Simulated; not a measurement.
# The band structure of AlP by PBEsol, LDA and r²SCAN

AlP, cubic, space group F4̄3m (No. 216), a = 5.451 Å. The same cell and path were run with PBEsol, LDA and r²SCAN. Each set has its zero at its own valence-band top.

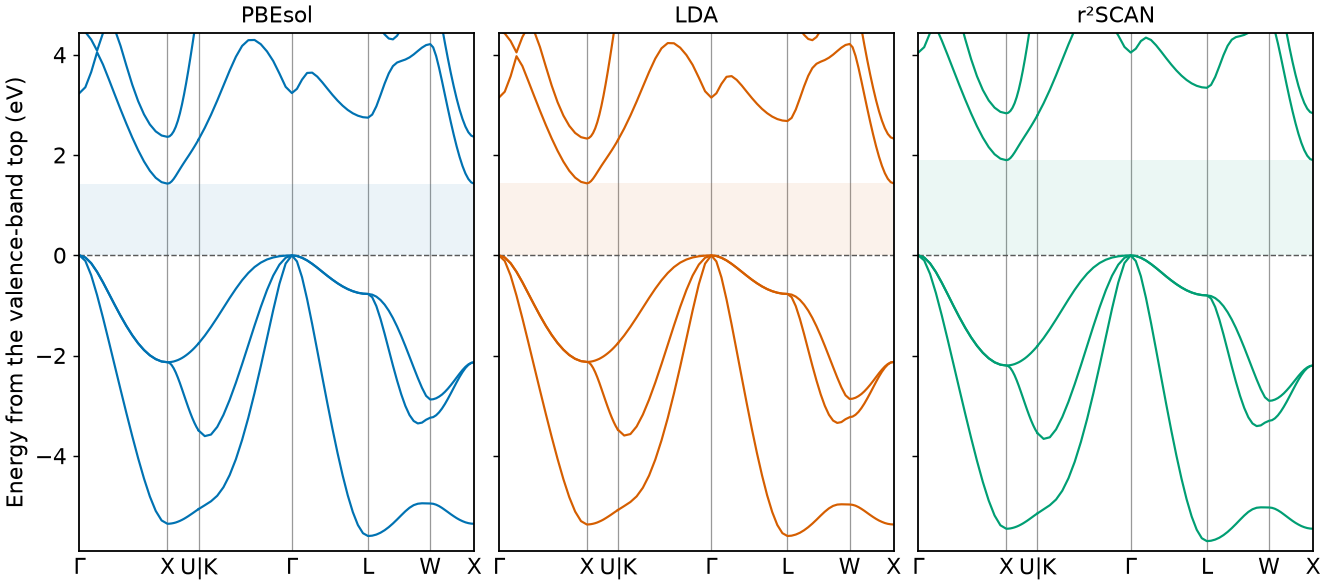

| functional | gap on the path (eV) | smallest vertical gap (eV) | valence top | conduction bottom |
| --- | --- | --- | --- | --- |
| PBEsol | 1.43 | 3.24 | Γ | X |
| LDA | 1.44 | 3.15 | Γ | X |
| r²SCAN | 1.90 | 4.05 | Γ | X |

r²SCAN gives the widest gap on this path, 1.90 eV, and PBEsol the narrowest, 1.43 eV: 0.47 eV apart. Both band edges stay at the same points.

Values given without a source come from calculations.

Wall times of the underlying runs (SCF, bands and DOS, AlP, 2 atoms, k-mesh 10×10×10, dense mesh 16×16×16), all on 2 threads of Arm Neoverse V2, shared host:

| level | cutoff | wall time |
| --- | --- | --- |
| LDA | 420 eV | 4.5 s |
| PBEsol | 420 eV | 4.5 s |
| r2SCAN | 500 eV | 8.6 s |
